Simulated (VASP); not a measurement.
Input file:

```
SYSTEM = ZnHg3
ALGO = Fast
EDIFF = 1E-6
ENCUT = 520
GGA = PS
ISIF = 2
ISMEAR = -1
LASPH = .TRUE.
LCHARG = .TRUE.
LELF = .TRUE.
LREAL = .FALSE.
LVHAR = .TRUE.
LWAVE = .FALSE.
NBANDS = 32
NELM = 100
PREC = Accurate
SIGMA = 0.05
```

Launched as:

```sh
cat potpaw_PBE.64/Zn/POTCAR potpaw_PBE.64/Hg/POTCAR > POTCAR
mpirun -np 1 vasp_std > vasp.out
```

Below, planes, directions and counts refer to the conventional cell (a = 4.56 Å, b = 4.56 Å, c = 4.56 Å, α = 90.00°, β = 90.00°, γ = 90.00°).

Space group Pm-3m; a structure from a database of computed crystals, not necessarily the ambient phase; computed pressure about −4 GPa in this cell.

Theory: Kohn-Sham DFT of a periodic cell, PBEsol, VASP PAW PBE potentials, recommended (VASP 6.6.1).

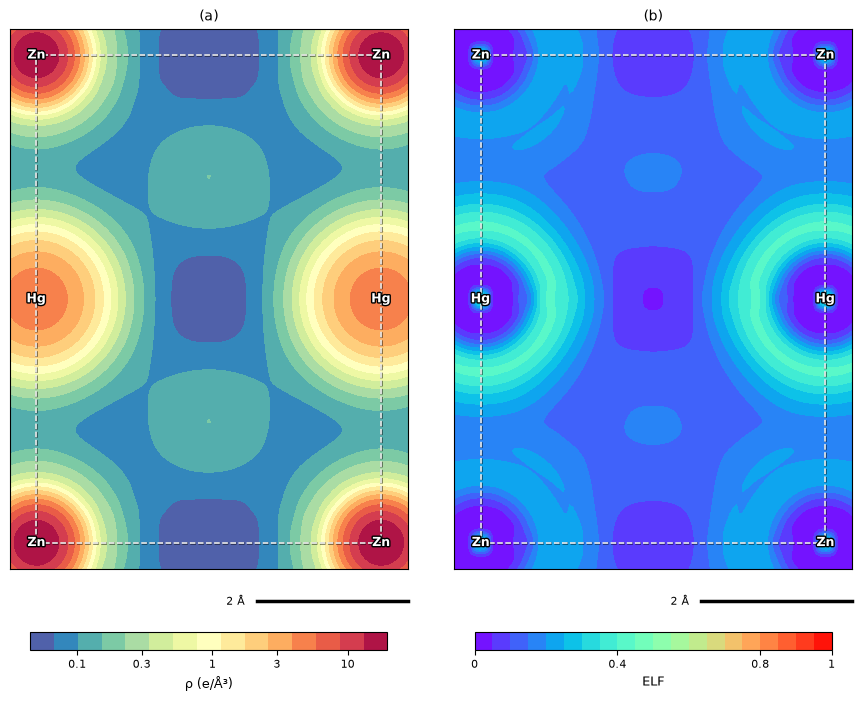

ZnHg3. (a) valence charge density (pseudo); (b) ELF on the (101) plane of the conventional cell.

Q: Interpret the plot.

A: The plane passes through Zn and Hg nuclei.
Zn–Hg (3.23 Å): ρ is about 0.12 e/Å³ halfway; the ELF is about 0.20 at the midpoint; no localised pair shows between them.
Between the atoms the lowest density in this plane is 0.05 e/Å³.

The PBEsol single point behind this (4 atoms in its input) took 35 s of wall time on one MPI rank of Intel Xeon Platinum 8488C (Sapphire Rapids). The host was shared, so the time is rough.
